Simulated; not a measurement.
**La (Lanthanum): elastic constants**

This session takes La (Lanthanum) and sets out to tighten the relaxation for response calculations and compute the elastic constants.

Method: DFT PBEsol, scalar-relativistic, plane waves, PAW.

1 further run of the same task is left out (set aside as unsound or not needed).

**What was measured.**

From “In situ and real-time monitoring of structure formation during non-reactive sputter deposition of lanthanum and reactive sputter deposition of lanthanum nitride”, 2018, pmc:6068614, for a bulk crystal of La: lattice constant a 3.772 Å.

The results are compared with them further down.

**1. The structure to begin with**

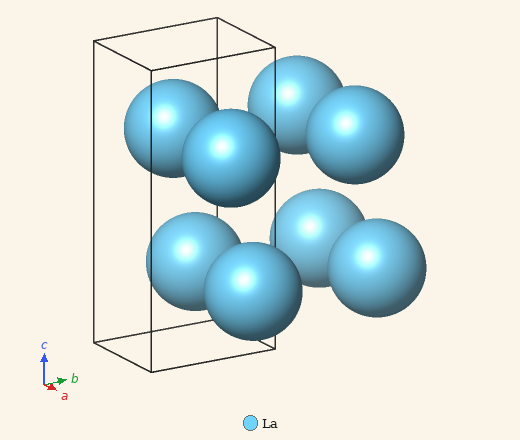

The starting structure, seen slightly off an axis (lanthanum blue). 2×2×1 cells are drawn.

Structure file:

```cif
data_structure
_symmetry_space_group_name_H-M 'P6_3/mmc'
_symmetry_Int_Tables_number 194
_cell_length_a 3.6393
_cell_length_b 3.6393
_cell_length_c 6.0037
_cell_angle_alpha 90.000
_cell_angle_beta 90.000
_cell_angle_gamma 120.000
_cell_volume 68.86
loop_
_atom_site_label
_atom_site_type_symbol
_atom_site_symmetry_multiplicity
_atom_site_Wyckoff_symbol
_atom_site_fract_x
_atom_site_fract_y
_atom_site_fract_z
_atom_site_occupancy
La1 La 2 c 0.33333 0.66667 0.25000 1
```

This cell was relaxed beforehand with the same method: volume 34.43 Å³/atom, gap on the mesh none (metal).

**2. Tight relaxation for the response runs, with the smearing for a metal**

Response runs need a geometry at rest under their own mesh and occupations; hence this stricter relaxation.

input.yaml

```yaml
crystal:
  lattice:
    - [3.639332388, 0.0, 0.0]
    - [-1.819666194, 3.1517543008, 0.0]
    - [0.0, 0.0, 6.0037447349]
  atoms:
    - { symbol: La, position: [0.3333333333, 0.6666666667, 0.25] }
    - { symbol: La, position: [0.6666666667, 0.3333333333, 0.75] }
basis:
  ecutwfc: 420
kpoints:
  mp_grid: { grid: [15, 15, 8] }
hamiltonian:
  xc: pbesol
scf:
  occupations: { method: fermi_dirac, width: 0.15 }
output:
  forces: true
  stress: true
  eigenvalues: true
  write_density: true
  write_potential: true
  elf: true
  volumetric_format: npy
relax:
  adjacent_minimum: "off"
  f_tol: 0.001
  max_steps: 60
  cell: { stress_tol: 0.01 }
```

Started as:

```bash
dft run input.yaml --threads 1 --pin off --max-ram 2560MiB --backend cpu --events-out ev --progress --plain --runs-dir out
```

Output:

```text
Warning: RAYON_NUM_THREADS=1 ignored (pool sized by the plan → 1); use --threads N
band count auto-derived: 18 (N_el = 22.0; filled up to band 11; 15 by the electrons, moments and atoms)
Engine: dft, x86_64-unknown-linux-gnu
Pseudopotentials: kind: paw
Pseudopotential: La, paw, valence charge 11, recommended cutoff 420 eV (normal), La.paw
Functional definition: PBEsol
  exchange = pbesol_x
  correlation = pbesol_c
Crystal: 2 atoms, lattice volume = 68.865 Å³
Basis set: ecut = 420 eV, 1317 PW (Γ), exchange–correlation on 50×50×90 points (8 copies of the dense FFT grid, shifted against one another)
Bands: 18, of which v1, the nominal top of the filled ones, is band 11 counted from 1 (10 counted from 0)
Symmetry: 24 space group operations
Space group: P63/mmc (ITA 194), of the structure as read, at distance tolerance 4.1e-5 Å
k-points: 135 of 1800
Non-local potential: La, projectors of the file, l = 0: 3, l = 1: 2, l = 2: 2, l = 3: 3
PAW form: soft (Blöchl's): semilocal exchange-correlation on the pseudo side does not see the compensation charge
PAW frozen core: La, regenerated for the run's functional, and the local potential with it (the file was generated under x = pbe(κ = 0.804, μ = 0.2195149727645171), c = pbe(β = 0.06672455060314922))
PAW one-centre angular grid: La, 590 points (default); XC on 64 Gauss nodes
Initial density: superposition of atomic densities (neutral atoms: chi_scale 0, normalization atom), corrected by the library's trained network
Initial wavefunctions: pseudopotential atomic-orbital guess
Functional: x = pbesol(κ = 0.804, μ = 0.12345679012345678), c = pbesol(β = 0.046)
SCF iter   1: F=—  HF=-12322.613678 eV  |F-HF|=—  |Δ(HF+E_count)|=         —  Δρ=2.67e-3  dr2=2.90e-3  ethr=1.77e-3  ⟨swp⟩=5.6  Hψ=11471  notcnv=0
preconditioner: auto → Kerker (q_TF=auto, 2.256 Å⁻¹)  [metal: Δε(μ)=0.013 eV  Ē_g=12.562 eV  σ=0.150 eV  W_gap=0.02  n_scr=22 (ndim 8)  ℏωp=19.0 eV  f_vac=0.000  D(μ)=3.53/eV (n_scr^D=34)]
SCF iter   2: F=—  HF=-12322.612620 eV  |F-HF|=—  |Δ(HF+E_count)|=   1.06e-3  Δρ=1.61e-3  dr2=1.23e-3  ethr=1.32e-5  ⟨swp⟩=2.0  Hψ=4686  notcnv=0
SCF iter   3: F=—  HF=-12322.612848 eV  |F-HF|=—  |Δ(HF+E_count)|=   2.28e-4  Δρ=2.44e-4  dr2=3.96e-5  ethr=5.58e-6  ⟨swp⟩=2.9  Hψ=3894  notcnv=0
SCF iter   4: F=—  HF=-12322.612841 eV  |F-HF|=—  |Δ(HF+E_count)|=   7.37e-6  Δρ=1.26e-4  dr2=9.52e-6  ethr=1.80e-7  ⟨swp⟩=1.7  Hψ=2692  notcnv=0
SCF iter   5: F=—  HF=-12322.612839 eV  |F-HF|=—  |Δ(HF+E_count)|=   1.35e-6  Δρ=1.99e-5  dr2=2.52e-7  ethr=4.33e-8  ⟨swp⟩=3.0  Hψ=4484  notcnv=0
SCF iter   6: F=-12322.612839 eV  HF=-12322.612839 eV  |F-HF|=2.36e-11  |Δ(HF+E_count)|=   8.17e-9  Δρ=2.64e-6  dr2=4.35e-9  ethr=4.55e-10  ⟨swp⟩=9.9  Hψ=18673  notcnv=0
the search or the solves at the SCF's close seem to have found levels that the self-consistency loop had missed (the run counts 1). By its estimate they hold 3.43e-9 electrons. The energies and the density leave them out; if the run goes on with those levels, later outputs use occupations computed again with them
SCF 1 converged in 6 iterations: F = -12322.612839 eV  dr2 = 4.35e-9
relax step   1: F+E_penalty+E_count = -12322.61283927 eV  Δ(F+E_penalty+E_count) = +0.000e0 eV  max|allowed force component| = 7.517e-18 eV/Å  Δτ_max = 0.0000 Å  P = +0.240 GPa  Ω = 68.865 Å³  (6 SCF iters, dr2 threshold 1.00e-7 eV, accepted)
Crystal: 2 atoms, lattice volume = 69.293 Å³
Initial density: handed on by an earlier stage of this run
Initial wavefunctions: those handed on with the density
iter 1 solved again at ethr=3.98e-7 eV; its pass at ethr=3.10e-3 eV (dr2=8.76e-5 eV) is discarded
SCF iter   1: F=—  HF=-12322.613628 eV  |F-HF|=—  |Δ(HF+E_count)|=         —  Δρ=3.59e-4  dr2=1.16e-4  ethr=3.98e-7  ⟨swp⟩=2.5  Hψ=20912  notcnv=0
preconditioner: auto → Kerker (q_TF=auto, 2.253 Å⁻¹)  [metal: Δε(μ)=0.007 eV  Ē_g=12.552 eV  σ=0.150 eV  W_gap=0.01  n_scr=22 (ndim 8)  ℏωp=18.9 eV  f_vac=0.000  D(μ)=3.55/eV (n_scr^D=34)]
SCF iter   2: F=—  HF=-12322.613598 eV  |F-HF|=—  |Δ(HF+E_count)|=   3.07e-5  Δρ=1.89e-4  dr2=3.40e-5  ethr=3.98e-7  ⟨swp⟩=2.2  Hψ=3437  notcnv=0
SCF iter   3: F=—  HF=-12322.613585 eV  |F-HF|=—  |Δ(HF+E_count)|=   1.23e-5  Δρ=2.89e-5  dr2=7.55e-7  ethr=1.55e-7  ⟨swp⟩=2.9  Hψ=4389  notcnv=0
SCF iter   4: F=-12322.613585 eV  HF=-12322.613585 eV  |F-HF|=9.68e-10  |Δ(HF+E_count)|=   9.66e-8  Δρ=4.63e-6  dr2=1.80e-8  ethr=9.09e-10  ⟨swp⟩=10.3  Hψ=20436  notcnv=0
SCF 2 converged in 4 iterations: F = -12322.613585 eV  dr2 = 1.80e-8
relax step   2: F+E_penalty+E_count = -12322.61358529 eV  Δ(F+E_penalty+E_count) = -7.460e-4 eV  max|allowed force component| = 2.602e-17 eV/Å  Δτ_max = 0.0000 Å  P = +0.088 GPa  Ω = 69.293 Å³  energy of the carried Pulay correction = -7.228e-6 eV  (4 SCF iters, dr2 threshold 2.00e-7 eV, accepted)
Crystal: 2 atoms, lattice volume = 69.596 Å³
Basis set: ecut = 420 eV, 1363 PW (Γ), exchange–correlation on 50×50×90 points (8 copies of the dense FFT grid, shifted against one another)
iter 1 solved again at ethr=4.29e-7 eV; its pass at ethr=3.10e-3 eV (dr2=9.45e-5 eV) is discarded
SCF iter   1: F=—  HF=-12322.613928 eV  |F-HF|=—  |Δ(HF+E_count)|=         —  Δρ=3.73e-4  dr2=1.34e-4  ethr=4.29e-7  ⟨swp⟩=3.1  Hψ=21748  notcnv=0
preconditioner: auto → Kerker (q_TF=auto, 2.252 Å⁻¹)  [metal: Δε(μ)=0.003 eV  Ē_g=12.535 eV  σ=0.150 eV  W_gap=0.01  n_scr=22 (ndim 8)  ℏωp=18.9 eV  f_vac=0.000  D(μ)=3.57/eV (n_scr^D=34)]
SCF iter   2: F=—  HF=-12322.613900 eV  |F-HF|=—  |Δ(HF+E_count)|=   2.81e-5  Δρ=2.15e-4  dr2=4.70e-5  ethr=4.29e-7  ⟨swp⟩=1.5  Hψ=2738  notcnv=0
SCF iter   3: F=—  HF=-12322.613886 eV  |F-HF|=—  |Δ(HF+E_count)|=   1.40e-5  Δρ=3.15e-5  dr2=9.55e-7  ethr=2.14e-7  ⟨swp⟩=2.8  Hψ=4176  notcnv=0
SCF iter   4: F=-12322.613886 eV  HF=-12322.613886 eV  |F-HF|=2.28e-9  |Δ(HF+E_count)|=   1.47e-7  Δρ=5.03e-6  dr2=1.78e-8  ethr=2.96e-10  ⟨swp⟩=9.3  Hψ=20699  notcnv=0
SCF 3 converged in 4 iterations: F = -12322.613886 eV  dr2 = 1.78e-8
relax step   3: F+E_penalty+E_count = -12322.61388579 eV  Δ(F+E_penalty+E_count) = -3.005e-4 eV  max|allowed force component| = 2.082e-17 eV/Å  Δτ_max = 0.0000 Å  P = -0.007 GPa  Ω = 69.596 Å³  energy of the carried Pulay correction = -1.230e-5 eV  (4 SCF iters, dr2 threshold 6.50e-8 eV, accepted)
Crystal: 2 atoms, lattice volume = 69.582 Å³
iter 1 solved again at ethr=4.48e-9 eV; its pass at ethr=3.10e-3 eV (dr2=9.86e-7 eV) is discarded
SCF iter   1: F=—  HF=-12322.613889 eV  |F-HF|=—  |Δ(HF+E_count)|=         —  Δρ=3.52e-5  dr2=1.40e-6  ethr=4.48e-9  ⟨swp⟩=3.8  Hψ=21570  notcnv=0
preconditioner: auto → Kerker (q_TF=auto, 2.252 Å⁻¹)  [metal: Δε(μ)=0.005 eV  Ē_g=12.537 eV  σ=0.150 eV  W_gap=0.01  n_scr=22 (ndim 8)  ℏωp=18.9 eV  f_vac=0.000  D(μ)=3.57/eV (n_scr^D=34)]
SCF iter   2: F=—  HF=-12322.613889 eV  |F-HF|=—  |Δ(HF+E_count)|=   2.61e-7  Δρ=2.24e-5  dr2=5.79e-7  ethr=4.48e-9  ⟨swp⟩=1.0  Hψ=2430  notcnv=0
SCF iter   3: F=—  HF=-12322.613889 eV  |F-HF|=—  |Δ(HF+E_count)|=   1.65e-7  Δρ=2.32e-6  dr2=2.65e-9  ethr=2.63e-9  ⟨swp⟩=2.6  Hψ=3556  notcnv=0
SCF iter   4: F=-12322.613889 eV  HF=-12322.613889 eV  |F-HF|=1.82e-11  |Δ(HF+E_count)|=  4.57e-10  Δρ=3.85e-7  dr2=8.34e-11  ethr=6.59e-12  ⟨swp⟩=7.6  Hψ=13195  notcnv=0
SCF 4 converged in 4 iterations: F = -12322.613889 eV  dr2 = 8.34e-11
relax step   4: F+E_penalty+E_count = -12322.61388902 eV  Δ(F+E_penalty+E_count) = -3.228e-6 eV  max|allowed force component| = 3.354e-17 eV/Å  Δτ_max = 0.0000 Å  P = -0.000 GPa  Ω = 69.582 Å³  energy of the carried Pulay correction = -1.207e-5 eV  (4 SCF iters, dr2 threshold 1.45e-9 eV, accepted)
Basis set: ecut = 420 eV, 1363 PW (Γ), exchange–correlation on 50×50×80 points (8 copies of the dense FFT grid, shifted against one another)
Initial wavefunctions: pseudopotential atomic-orbital guess (no wavefunctions were taken with the density)
iter 1 solved again at ethr=2.69e-7 eV; its pass at ethr=3.10e-3 eV (dr2=5.91e-5 eV) is discarded
SCF iter   1: F=—  HF=-12322.613872 eV  |F-HF|=—  |Δ(HF+E_count)|=         —  Δρ=2.88e-6  dr2=6.91e-10  ethr=2.69e-7  ⟨swp⟩=4.0  Hψ=19560  notcnv=0
eigensolver tolerance schedule: the retry pair's looser diagonalisation over-reported the residual by 85486.97 of it (diagonalisation noise at an unbounded share of the residual, at the tolerance the schedule requests for it); recorded, not acted on — ethr = c·dr2/N_el stays at c = 1.0e-1
SCF iter   2: F=—  HF=-12322.613901 eV  |F-HF|=—  |Δ(HF+E_count)|=   2.91e-5  Δρ=1.63e-6  dr2=2.84e-10  ethr=3.14e-12  ⟨swp⟩=3.9  Hψ=6599  notcnv=0
SCF iter   3: F=—  HF=-12322.613901 eV  |F-HF|=—  |Δ(HF+E_count)|=  2.75e-10  Δρ=1.97e-7  dr2=6.85e-12  ethr=1.29e-12  ⟨swp⟩=2.5  Hψ=4332  notcnv=0
SCF iter   4: F=—  HF=-12322.613901 eV  |F-HF|=—  |Δ(HF+E_count)|=  7.09e-11  Δρ=8.36e-8  dr2=1.64e-12  ethr=1.00e-12  ⟨swp⟩=5.8  Hψ=10819  notcnv=0
SCF iter   5: F=-12322.613901 eV  HF=-12322.613901 eV  |F-HF|=3.64e-12  |Δ(HF+E_count)|=  3.64e-12  Δρ=9.76e-9  dr2=4.34e-14  ethr=1.00e-12  ⟨swp⟩=5.0  Hψ=8386  notcnv=0
SCF 5 converged in 5 iterations: F = -12322.613901 eV  dr2 = 4.34e-14
relax step   5: F+E_penalty+E_count = -12322.61390122 eV  Δ(F+E_penalty+E_count) = -1.220e-5 eV  max|allowed force component| = 3.123e-17 eV/Å  Δτ_max = 0.0000 Å  P = +0.000 GPa  Ω = 69.582 Å³  stress off target by 3.53e-4 GPa  SCF on the basis re-selected at this cell (its energy is not comparable with the rows above)  (5 SCF iters)
basis re-selected at this cell: Δ(F+E_penalty+E_count) = -1.220e-5 eV, ΔP = +0.000 GPa vs the last step (what re-selecting the basis moved, of the pressure what is left beyond the Pulay correction that the steps carried, after the strain that the cell walked since its last selection, with what the two solves' SCF thresholds leave and, on support functions, any second-order correction that the steps lacked; it is no measure of the basis error at this ecutwfc). The dense FFT grid was sized anew with the basis: this SCF ran on 25×25×40 points, the steps before it on 25×25×45, so part of this shift can come from that change (see relax.cell in the input reference). This SCF's stress stands 3.53e-4 GPa from its target on what of the cell is left free (relax.cell.stress_tol is 1.00e-2 GPa) and its largest allowed force component is 3.12e-17 eV/Å (relax.f_tol is 1.00e-3 eV/Å): within both
SCF converged after 5 iterations
Free energy (F): -12322.613901 eV
Harris-Foulkes:  -12322.613901 eV  (|F-HF|=3.64e-12)
Internal energy: -12322.354540 eV  (E = F + TS)
E sigma→0 (E₀):  -12322.484221 eV
Entropy (-TS):   -0.259361 eV (-129.680 meV/atom)
Fermi energy:    11.733521 eV
--- Per-component energies (eV) ---
  E_band       = -72.251336
  E_kinetic    = 387.908988
  E_local      = -627.473206  (includes V_loc(G=0)·N_el)
  E_nonlocal   = 193.136872
  E_hartree    = 199.121649
  E_xc         = -277.191890
  E_vxc        = -295.193347  (∫ρ·V_xc dr)
  E_paw        = -10656.721127  (= ΣΔE_a)
  E_vpaw       = -128.873940  (= ΣTr[D̂ρ^β])
  E_aug_tail   = -0.000000  (compensation charges beyond the density's cutoff)
  E_ewald      = -1541.474844
  E_core_change = 0.339019  (= ΣΔE_core)
  E_smearing   = -0.259361  (= −TS)
  E_closure    = 0.000000  (closes the sum)
  Σ components = -12322.613901   (vs F -12322.613901, Δ=0.00e0)
--- Forces (eV/Å), atoms counted from 1 ---
  atom   1  La    -0.00000000     0.00000000     0.00000000
  atom   2  La    -0.00000000    -0.00000000    -0.00000000
  max |Σ_I F_I| component: 1.39e-17 eV/Å
--- Stress (GPa, compression-positive) ---
        0.000258       0.000000       0.000000
        0.000000       0.000258       0.000000
        0.000000       0.000000      -0.000353
  P = ⅓ Tr σ = 0.0001 GPa (0.001 kbar)
--- Band table (eV; the first three rows and the last of 135) ---
  k-point 0: bands = ["-20.9940", "-20.7383", "-5.4727", "-4.0082", "-4.0082", "-3.7926", "-3.7926", "-3.7818", "8.5650", "9.9018", "12.8050", "13.1199", "13.1199", "13.3027", "13.3902", "13.4782", "13.4782", "13.6101"]
  k-point 1: bands = ["-20.9846", "-20.7484", "-5.4164", "-4.0002", "-4.0002", "-3.8569", "-3.8010", "-3.8010", "8.6962", "9.9338", "12.7723", "13.1126", "13.1126", "13.1829", "13.3023", "13.4499", "13.4499", "13.6144"]
  k-point 2: bands = ["-20.9578", "-20.7771", "-5.2532", "-4.0647", "-3.9773", "-3.9773", "-3.8248", "-3.8248", "9.0545", "10.0097", "12.6008", "13.0512", "13.1050", "13.1050", "13.1115", "13.3757", "13.3757", "13.5736"]
  k-point 134: bands = ["-20.6760", "-20.6760", "-5.1444", "-5.1444", "-4.8225", "-4.8225", "-4.0785", "-4.0785", "11.0212", "11.0212", "11.5066", "11.5066", "12.8334", "12.8334", "13.3023", "13.3023", "13.4915", "13.4915"]
--- Relaxed structure (4 steps of the walk, 4 accepted, 1 SCFs on fresh bases) ---
  F+E_penalty+E_count = -12322.61390122 eV   max|allowed force component| = 3.123e-17 eV/Å   (the final SCF, on the basis selected at the relaxed cell)
  cell:  # Å, volume = 69.5823 Å³
    - [3.6656840209024044, 0.0, 0.0]
    - [-1.8328420104512022, 3.1745754843481695, 0.0]
    - [0.0, 0.0, 5.979403025723943]
  atoms:
    - { symbol: La, position: [0.33333333333333326, 0.6666666666666665, 0.25] }
    - { symbol: La, position: [0.6666666666666665, 0.33333333333333326, 0.75] }
```

Wall time 35 s (1 thread of Intel Xeon Platinum 8488C (Sapphire Rapids), shared host); peak memory 0.59 GiB.

Step by step:

```csv
step,E - E(step 1) (eV/cell),largest force component (eV/Å),pressure (GPa),volume (Å³)
1,0.0000,0.0000,0.24,68.86
2,-0.0007,0.0000,0.09,69.29
3,-0.0010,0.0000,-0.01,69.60
4,-0.0011,0.0000,0.00,69.58
5,-0.0011,0.0000,0.00,69.58
```

Step 1 is the start. Step 5 repeats the geometry before it on a plane-wave basis chosen anew for that cell, so its energy need not be comparable with the rows above.

|  | before | after | change |
| --- | --- | --- | --- |
| a (Å) | 3.639 | 3.666 | +0.7 % |
| b (Å) | 3.639 | 3.666 | +0.7 % |
| c (Å) | 6.004 | 5.979 | -0.4 % |
| volume (Å³/atom) | 34.43 | 34.79 | +1.0 % |
| shortest distance (Å) | 3.639 | 3.663 | +0.6 % |
| space group (0.01 Å) | P6_3/mmc | P6_3/mmc | same |

The run keeps the 24 symmetry operations of the start, so it could not have lowered the symmetry.

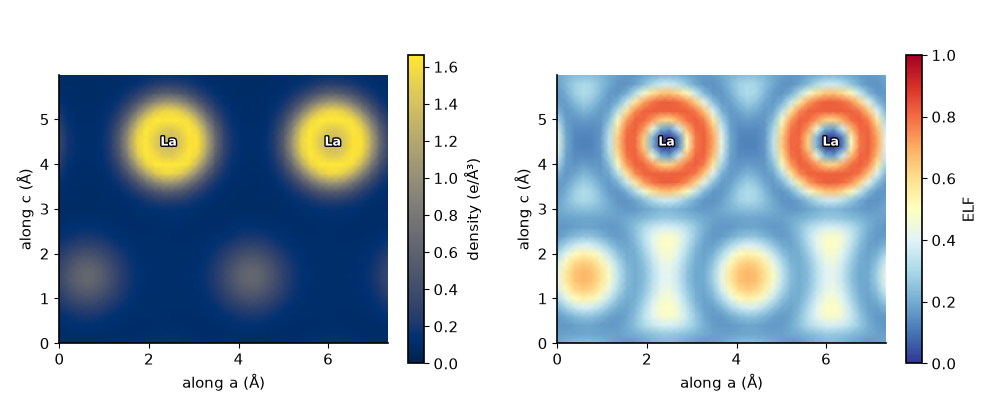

Density (left) and ELF (right) in a lattice plane of the grid's cell (edges 3.67 and 5.98 Å, at 0.333 of the third edge), which holds La. Only atoms in the plane are labelled. Both are smooth fields of the valence electrons: close to the nuclei they are not physical.

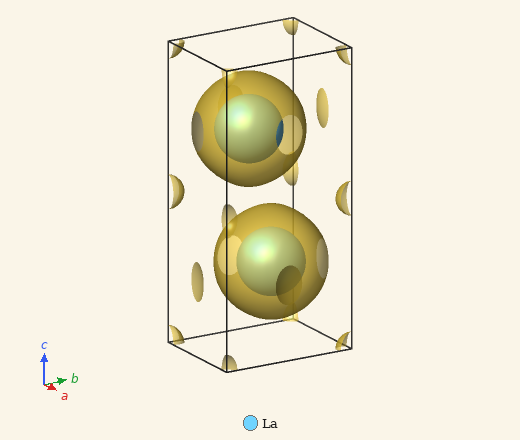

Surface of ELF = 0.60, drawn in one cell.

The highest ELF values outside the cores: 0.66 between the atoms, 2.6 Å from La.

(Continued in part 2 of 2.)
